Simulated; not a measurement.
# BeS: independent-particle optics, part 2 of 2

Aim: the dielectric function of BeS in the independent-particle picture, and how it depends on the functional and on the gap. The runs, in order: HSE06 for the gap; optics with PBE on 8×8×8; optics with r2SCAN on 8×8×8; optics with PBE and scissors to the HSE06 gap on 8×8×8.

Plane waves, PAW; no local fields, no excitons. Earlier steps stand in the parts before.

## Step 4: Optics, r2SCAN

The COD entry's cell or inner coordinates are ideal or old and differ from later refinements, so a difference from it is no clean test against experiment.

input.yaml

```yaml
crystal:
  lattice:
    - [0.0, 2.4343066359, 2.4343066359]
    - [2.4343066359, 0.0, 2.4343066359]
    - [2.4343066359, 2.4343066359, 0.0]
  atoms:
    - { symbol: Be, position: [0.0, 0.0, 0.0] }
    - { symbol: S, position: [0.25, 0.25, 0.25] }
kpoints:
  mp_grid: { grid: [8, 8, 8] }
hamiltonian:
  xc: r2scan
scf:
  occupations: { method: fixed }
output:
  optics:
    e_range: [0, 16]
    de: 0.05
    sigma: 0.1
    bands: { spectra_wanted_up_to: 16 }
```

Started as:

```
$ dft run input.yaml --threads 4 --pin off --max-ram 3686MiB --backend cpu --events-out ev --progress --plain --runs-dir out
```

The program printed:

```text
Warning: RAYON_NUM_THREADS=4 ignored (pool sized by the plan → 4); use --threads N
Engine: dft, x86_64-unknown-linux-gnu
Pseudopotentials: kind: paw
Pseudopotential: Be, paw, valence charge 2, recommended cutoff 500 eV (meta_gga), Be.paw
Pseudopotential: S, paw, valence charge 6, recommended cutoff 500 eV (meta_gga), S.paw
Functional definition: r2SCAN
  parameter k0 = 0.174
  parameter k1 = 0.065
  parameter a1 = 4.9479
  exchange = r2scan_x(k0 = k0, k1 = k1, a1 = a1)
  correlation = r2scan_c
Crystal: 2 atoms, lattice volume = 28.851 Å³
Basis set: ecut = 500 eV, 725 PW (Γ), exchange–correlation on 108×108×108 points (64 copies of the dense FFT grid, shifted against one another)
Bands: 8, of which v1, the nominal top of the filled ones, is band 4 counted from 1 (3 counted from 0)
Symmetry: 24 space group operations
Space group: F-43m (ITA 216), of the structure as read, at distance tolerance 3.1e-5 Å
k-points: 29 of 512 (time reversal used)
Non-local potential: Be, projectors of the file, l = 0: 2, l = 1: 2, l = 2: 1
Non-local potential: S, projectors of the file, l = 0: 2, l = 1: 2, l = 2: 2
PAW form: soft (Blöchl's): semilocal exchange-correlation on the pseudo side does not see the compensation charge
PAW frozen core: Be, regenerated for the run's functional (the file was generated under x = pbe(κ = 0.804, μ = 0.2195149727645171), c = pbe(β = 0.06672455060314922))
PAW frozen core: S, regenerated for the run's functional (the file was generated under x = pbe(κ = 0.804, μ = 0.2195149727645171), c = pbe(β = 0.06672455060314922))
PAW one-centre angular grid: Be, 302 points (default); XC on 255 of its mesh's 2635 points in the sphere
PAW one-centre angular grid: S, 302 points (default); XC on 160 Gauss nodes
Initial density: superposition of atomic densities (neutral atoms: chi_scale 0, normalization atom), corrected by the library's trained network
Initial wavefunctions: pseudopotential atomic-orbital guess
Functional: x = r2scan, c = r2scan; τ floored in thin density (d = 2e-4 eV/Å³)
SCF iter   1: F=—  HF=-1001.522733 eV  |F-HF|=—  |Δ(HF+E_count)|=         —  Δρ=4.77e-3  dr2=5.25e-3  dr2_τ=2.88e-2  ethr=1.77e-3  ⟨swp⟩=4.3  Hψ=1674  notcnv=0  defer=42
preconditioner: auto → none  [insulator: Δε(μ)=3.496 eV  Ē_g=13.576 eV  n_scr=0 (ndim 8)  ℏωp=19.6 eV  f_vac=0.000  ε∞_Penn≈3.1]
SCF iter   2: F=—  HF=-1001.595577 eV  |F-HF|=—  |Δ(HF+E_count)|=   7.28e-2  Δρ=3.07e-3  dr2=2.14e-3  dr2_τ=2.88e-5  ethr=6.56e-5  ⟨swp⟩=2.1  Hψ=653  notcnv=0  defer=48
SCF iter   3: F=—  HF=-1001.596165 eV  |F-HF|=—  |Δ(HF+E_count)|=   5.88e-4  Δρ=1.48e-3  dr2=9.21e-4  dr2_τ=3.74e-5  ethr=2.67e-5  ⟨swp⟩=2.0  Hψ=408  notcnv=0  defer=51
SCF iter   4: F=—  HF=-1001.596132 eV  |F-HF|=—  |Δ(HF+E_count)|=   3.31e-5  Δρ=4.06e-4  dr2=6.96e-5  dr2_τ=6.57e-7  ethr=1.15e-5  ⟨swp⟩=2.9  Hψ=402  notcnv=0  defer=52
SCF iter   5: F=—  HF=-1001.596139 eV  |F-HF|=—  |Δ(HF+E_count)|=   6.89e-6  Δρ=1.73e-5  dr2=4.37e-8  dr2_τ=5.71e-9  ethr=8.70e-7  ⟨swp⟩=2.1  Hψ=351  notcnv=0  defer=52
SCF iter   6: F=—  HF=-1001.596141 eV  |F-HF|=—  |Δ(HF+E_count)|=   2.59e-6  Δρ=3.33e-6  dr2=3.59e-9  dr2_τ=2.65e-10  ethr=5.47e-10  ⟨swp⟩=2.0  Hψ=348  notcnv=0
SCF iter   7: F=-1001.596141 eV  HF=-1001.596141 eV  |F-HF|=2.33e-11  |Δ(HF+E_count)|=  5.74e-11  Δρ=2.26e-7  dr2=5.56e-12  dr2_τ=1.22e-12  ethr=1.00e-12  ⟨swp⟩=3.3  Hψ=1276  notcnv=0
SCF 1 converged in 7 iterations: F = -1001.596141 eV  dr2 = 5.56e-12
NSCF: frozen V_eff on 29 k-points
Optics k sum: 0 of 29 k-points
[...]
output.optics: what the bands over the 16 summed would add to eps1, eps2 and the energy-loss function is held between a lower and an upper bound (6 Lanczos steps). eps1, eps2 and their loss function (loss_summed_bands) are given on every row as the summed bands alone make them. Along an axis, on a row where the two bounds hold the loss function to about 1 % of the greater of itself and 0.5 % of |1/eps|, its cell (loss_completed) is given, with the completed eps1 and eps2 that it is formed of (a cell that is left empty reads nan in the table and null in the record). The two bounds hold it so along every axis on all 321 rows up to 16.000 eV. The run works to bound the rows up to 16.000 eV and no higher ones: a peak of the loss function over that energy may be left empty with no warning. To have the run work for it, set output.optics.bands.spectra_wanted_up_to to a higher energy. perfect_screening_sum, loss_f_sum_n_eff and, beside carriers, perfect_screening_limit are those of loss_summed_bands: over the bounded function the two sums would run over rows that are not all bounded, and lack what the bands left out lay past the top of the energy grid. Bounded is said of the bands left out alone, which are those that the basis at basis.ecutwfc holds: it says nothing of that cutoff, of the k-point mesh, of what the sum inside its cells errs by (eps2_relative_error), of the factors of all_electron_strengths, nor of how far the SCF is converged. The bands left out are taken at the k-points, and what their mean over the points' cells stands off that by is in neither bound: the run's estimate of it, which the test of a row counts in, is 0.00 % of |eps| at the most among the values given; where the mean stood off by over 0.5 % the points' spread read 0.1 to 3 times that
SCF converged after 7 iterations
Free energy (F): -1001.596141 eV
Harris-Foulkes:  -1001.596141 eV  (|F-HF|=2.33e-11)
Internal energy: -1001.596141 eV  (E = F + TS)
E sigma→0 (E₀):  -1001.596141 eV
Fermi energy:    4.998785 eV
--- Per-component energies (eV) ---
  E_band       = -2.453712
  E_kinetic    = 127.845406
  E_local      = -116.566611  (includes V_loc(G=0)·N_el)
  E_nonlocal   = 32.282995
  E_hartree    = 36.252761
  E_xc         = -111.194271
  E_vxc        = -117.425805  (∫ρ·V_xc dr)
  E_paw        = -670.424310  (= ΣΔE_a)
  E_vpaw       = -6.404379  (= ΣTr[D̂ρ^β])
  E_aug_tail   = 0.000001  (compensation charges beyond the density's cutoff)
  E_vtau       = 5.309167  (kinetic-family band-sum trace: ∫τ·v_τ [+ j·A + Jᵃ·Aᵃ] dr)
  E_ewald      = -299.670319
  E_core_change = -0.121794  (= ΣΔE_core)
  E_smearing   = -0.000000  (= −TS)
  E_closure    = -0.000000  (closes the sum)
  Σ components = -1001.596141   (vs F -1001.596141, Δ=0.00e0)
--- Band table (eV; the first three rows and the last of 29) ---
  k-point 0: bands = ["-9.2220", "4.9988", "4.9988", "4.9988", "11.2330", "11.2330", "11.2330", "11.5802"]
  k-point 1: bands = ["-9.0393", "3.7990", "4.8010", "4.8010", "11.2090", "11.5975", "11.5975", "12.8176"]
  k-point 2: bands = ["-8.5374", "1.6542", "4.4014", "4.4014", "11.1376", "12.1489", "12.1489", "14.9924"]
  k-point 28: bands = ["-6.9611", "0.6378", "1.0815", "1.6439", "11.9404", "13.6780", "14.1977", "14.4181"]
```

Wall time 3 s (4 threads of Intel Xeon Platinum 8488C (Sapphire Rapids), shared host); peak memory 0.56 GiB.

optics.tsv begins:

```
# eps_inf(xx yy zz) = 5.198518 5.198518 5.198518
# eps_inf_bands = all
# eps_inf_summed_bands(xx yy zz) = 5.186130 5.186130 5.186130
# eps_inf_completed(xx yy zz) = 5.198518 5.198518 5.198518
# eps2_relative_error = 0.0017
# eps_inf_relative_error = 0.0039
# f_sum_n_eff(xx yy zz) = 7.170783 7.170783 7.170783 of n_electrons = 8.000000
# n_bands = 16
# n_bands_set_by = photon_energy
# valid_up_to_ev = 24.724570
# least_direct_gap_ev = 6.234228e0 at k(fractional) = 0.000000 0.000000 0.000000, k_point = 0, channel = 0, bands = 3 4 (counted from 0)
```

The dielectric function from optics.tsv (isotropic), one row in 13 (narrow peaks fall between the rows):

```csv
E (eV),ε₂ xx,ε₁ xx
5.95,0.00,12.06
6.60,9.41,17.03
7.25,18.57,12.05
7.90,12.95,-1.59
8.55,10.54,-3.67
9.20,7.55,-4.46
9.85,5.12,-4.08
10.50,3.65,-3.47
11.15,2.66,-2.73
11.80,2.46,-1.90
12.45,2.03,-1.92
13.10,1.76,-1.56
13.75,1.48,-1.57
14.40,1.09,-1.38
15.05,0.89,-1.12
15.70,0.81,-0.90
```

Tallest peaks of ε₂: 24.1 at 7.55 eV, 14.7 at 8.15 eV.

## Step 5: Optics, PBE + 1.19 eV scissors

The scissors of 1.187 eV comes from the difference of HSE06 and PBE direct gaps in separate runs.

input.yaml: that of step 4 with these lines changed.

```diff
@@ -11,3 +11,3 @@
 hamiltonian:
-  xc: r2scan
+  xc: pbe
 scf:
@@ -20 +20,2 @@
     bands: { spectra_wanted_up_to: 16 }
+    scissors: 1.187
```

Started as:

```
$ dft run input.yaml --threads 4 --pin off --max-ram 3686MiB --backend cpu --events-out ev --progress --plain --runs-dir out
```

The program printed:

```text
Warning: RAYON_NUM_THREADS=4 ignored (pool sized by the plan → 4); use --threads N
[... 9 set-up lines as earlier in the session ...]
Crystal: 2 atoms, lattice volume = 28.851 Å³
Basis set: ecut = 420 eV, 537 PW (Γ)
Bands: 8, of which v1, the nominal top of the filled ones, is band 4 counted from 1 (3 counted from 0)
[... 2 set-up lines as earlier in the session ...]
k-points: 29 of 512 (time reversal used)
[... 8 set-up lines as earlier in the session ...]
SCF iter   1: F=—  HF=-996.965677 eV  |F-HF|=—  |Δ(HF+E_count)|=         —  Δρ=7.06e-4  dr2=1.32e-4  ethr=1.77e-3  ⟨swp⟩=4.5  Hψ=1671  notcnv=0  defer=44
preconditioner: auto → none  [insulator: Δε(μ)=3.134 eV  Ē_g=12.724 eV  n_scr=0 (ndim 8)  ℏωp=19.6 eV  f_vac=0.000  ε∞_Penn≈3.4]
SCF iter   2: F=—  HF=-996.965238 eV  |F-HF|=—  |Δ(HF+E_count)|=   4.39e-4  Δρ=4.85e-4  dr2=6.71e-5  ethr=1.65e-6  ⟨swp⟩=2.2  Hψ=636  notcnv=0  defer=52
SCF iter   3: F=—  HF=-996.965250 eV  |F-HF|=—  |Δ(HF+E_count)|=   1.16e-5  Δρ=1.76e-4  dr2=3.80e-6  ethr=8.38e-7  ⟨swp⟩=2.3  Hψ=342  notcnv=0  defer=44
SCF iter   4: F=—  HF=-996.965283 eV  |F-HF|=—  |Δ(HF+E_count)|=   3.35e-5  Δρ=5.64e-5  dr2=7.77e-7  ethr=4.75e-8  ⟨swp⟩=2.0  Hψ=350  notcnv=0  defer=14
SCF iter   5: F=—  HF=-996.965286 eV  |F-HF|=—  |Δ(HF+E_count)|=   3.18e-6  Δρ=1.15e-5  dr2=4.43e-8  ethr=9.71e-9  ⟨swp⟩=2.6  Hψ=342  notcnv=0
SCF iter   6: F=—  HF=-996.965286 eV  |F-HF|=—  |Δ(HF+E_count)|=   4.71e-9  Δρ=1.44e-6  dr2=7.09e-10  ethr=5.54e-10  ⟨swp⟩=2.8  Hψ=363  notcnv=0
SCF iter   7: F=-996.965286 eV  HF=-996.965286 eV  |F-HF|=4.55e-12  |Δ(HF+E_count)|=  1.47e-10  Δρ=1.32e-7  dr2=6.44e-12  ethr=1.00e-12  ⟨swp⟩=3.0  Hψ=1208  notcnv=0
SCF 1 converged in 7 iterations: F = -996.965286 eV  dr2 = 6.44e-12
NSCF: frozen V_eff on 29 k-points
Optics k sum: 0 of 29 k-points
[...]
output.optics: what the bands over the 15 summed would add to eps1, eps2 and the energy-loss function is held between a lower and an upper bound (5 Lanczos steps). eps1, eps2 and their loss function (loss_summed_bands) are given on every row as the summed bands alone make them. Along an axis, on a row where the two bounds hold the loss function to about 1 % of the greater of itself and 0.5 % of |1/eps|, its cell (loss_completed) is given, with the completed eps1 and eps2 that it is formed of (a cell that is left empty reads nan in the table and null in the record). The two bounds hold it so along every axis on all 321 rows up to 16.000 eV. The run works to bound the rows up to 16.000 eV and no higher ones: a peak of the loss function over that energy may be left empty with no warning. To have the run work for it, set output.optics.bands.spectra_wanted_up_to to a higher energy. perfect_screening_sum, loss_f_sum_n_eff and, beside carriers, perfect_screening_limit are those of loss_summed_bands: over the bounded function the two sums would run over rows that are not all bounded, and lack what the bands left out lay past the top of the energy grid. Bounded is said of the bands left out alone, which are those that the basis at basis.ecutwfc holds: it says nothing of that cutoff, of the k-point mesh, of what the sum inside its cells errs by (eps2_relative_error), of the factors of all_electron_strengths, nor of how far the SCF is converged. The bands left out are taken at the k-points, and what their mean over the points' cells stands off that by is in neither bound: the run's estimate of it, which the test of a row counts in, is 0.01 % of |eps| at the most among the values given; where the mean stood off by over 0.5 % the points' spread read 0.1 to 3 times that
SCF converged after 7 iterations
Free energy (F): -996.965286 eV
Harris-Foulkes:  -996.965286 eV  (|F-HF|=4.55e-12)
Internal energy: -996.965286 eV  (E = F + TS)
E sigma→0 (E₀):  -996.965286 eV
Fermi energy:    5.208449 eV
--- Per-component energies (eV) ---
  E_band       = 0.760632
  E_kinetic    = 127.994919
  E_local      = -116.936246  (includes V_loc(G=0)·N_el)
  E_nonlocal   = 32.740331
  E_hartree    = 36.020760
  E_xc         = -117.188144
  E_vxc        = -108.674175  (∫ρ·V_xc dr)
  E_paw        = -659.926589  (= ΣΔE_a)
  E_vpaw       = -6.405704  (= ΣTr[D̂ρ^β])
  E_aug_tail   = 0.000001  (compensation charges beyond the density's cutoff)
  E_ewald      = -299.670319
  E_smearing   = -0.000000  (= −TS)
  E_closure    = 0.000000  (closes the sum)
  Σ components = -996.965286   (vs F -996.965286, Δ=0.00e0)
--- Band table (eV; the first three rows and the last of 29) ---
  k-point 0: bands = ["-8.4064", "5.2084", "5.2084", "5.2084", "10.8649", "10.8649", "10.8649", "10.9989"]
  k-point 1: bands = ["-8.2319", "4.0213", "5.0129", "5.0129", "10.7766", "11.2146", "11.2146", "12.2867"]
  k-point 2: bands = ["-7.7517", "1.9427", "4.6218", "4.6218", "10.7181", "11.7519", "11.7519", "14.3855"]
  k-point 28: bands = ["-6.2437", "0.9993", "1.4018", "1.9184", "11.6584", "13.2734", "13.5945", "13.9672"]
```

It took 1.8 s on 4 threads of Intel Xeon Platinum 8488C (Sapphire Rapids), shared host; peak memory 0.48 GiB.

optics.tsv begins:

```
# eps_inf(xx yy zz) = 5.068582 5.068582 5.068582
# eps_inf_bands = all
# eps_inf_summed_bands(xx yy zz) = 5.055012 5.055012 5.055012
# eps_inf_completed(xx yy zz) = 5.068582 5.068582 5.068582
# eps2_relative_error = 0.0018
# eps_inf_relative_error = 0.0041
# f_sum_n_eff(xx yy zz) = 6.787468 6.787468 6.787468 of n_electrons = 8.000000
# n_bands = 15
# n_bands_set_by = photon_energy
# valid_up_to_ev = 22.494418
# least_direct_gap_ev = 5.656416e0 at k(fractional) = 0.000000 0.000000 0.000000, k_point = 0, channel = 0, bands = 3 4 (counted from 0)
```

The dielectric function from optics.tsv (isotropic), one row in 12 (narrow peaks fall between the rows):

```tsv
E (eV)	ε₂ xx	ε₁ xx
6.50	0.00	12.17
7.10	7.76	18.47
7.70	17.13	14.30
8.30	18.25	-4.72
8.90	13.08	-4.06
9.50	9.58	-5.04
10.10	6.36	-4.91
10.70	4.46	-4.23
11.30	3.22	-3.56
11.90	2.38	-2.81
12.50	2.46	-2.28
13.10	1.92	-2.09
13.70	1.72	-1.70
14.30	1.41	-1.76
14.90	1.07	-1.48
15.50	0.89	-1.25
```

Tallest peaks of ε₂: 26.2 at 8.10 eV, 14.9 at 8.75 eV.

## Step 6: The levels side by side

```
                 level   mesh  least direct gap on the mesh (eV)    ε∞  tallest peak of ε₂   time
                   PBE  8×8×8                               5.66  5.70     26.3 at 6.95 eV    2 s
                r2SCAN  8×8×8                               6.23  5.20     24.1 at 7.55 eV    3 s
PBE + 1.19 eV scissors  8×8×8                               6.84  5.07     26.2 at 8.10 eV  1.8 s
```

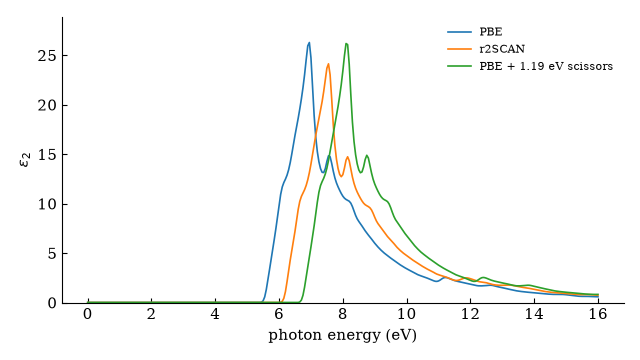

ε₂ by level.

## Step 7: Summary of results

The summary covers parts 1 to 2.

```
                                  quantity            value
                                   ε∞, PBE             5.70
                                ε∞, r2SCAN             5.20
                ε∞, PBE + 1.19 eV scissors             5.07
                   tallest peak of ε₂, PBE  26.3 at 6.95 eV
                tallest peak of ε₂, r2SCAN  24.1 at 7.55 eV
tallest peak of ε₂, PBE + 1.19 eV scissors  26.2 at 8.10 eV
                          HSE06 direct gap          6.80 eV
```

What this shows: From PBE to PBE + 1.19 eV scissors the direct gap grows from 5.66 to 6.84 eV, and ε∞ goes from 5.70 to 5.07: a wider gap screens less. Local fields and excitons are left out: both change ε∞, and without excitons the onset lacks its lines.
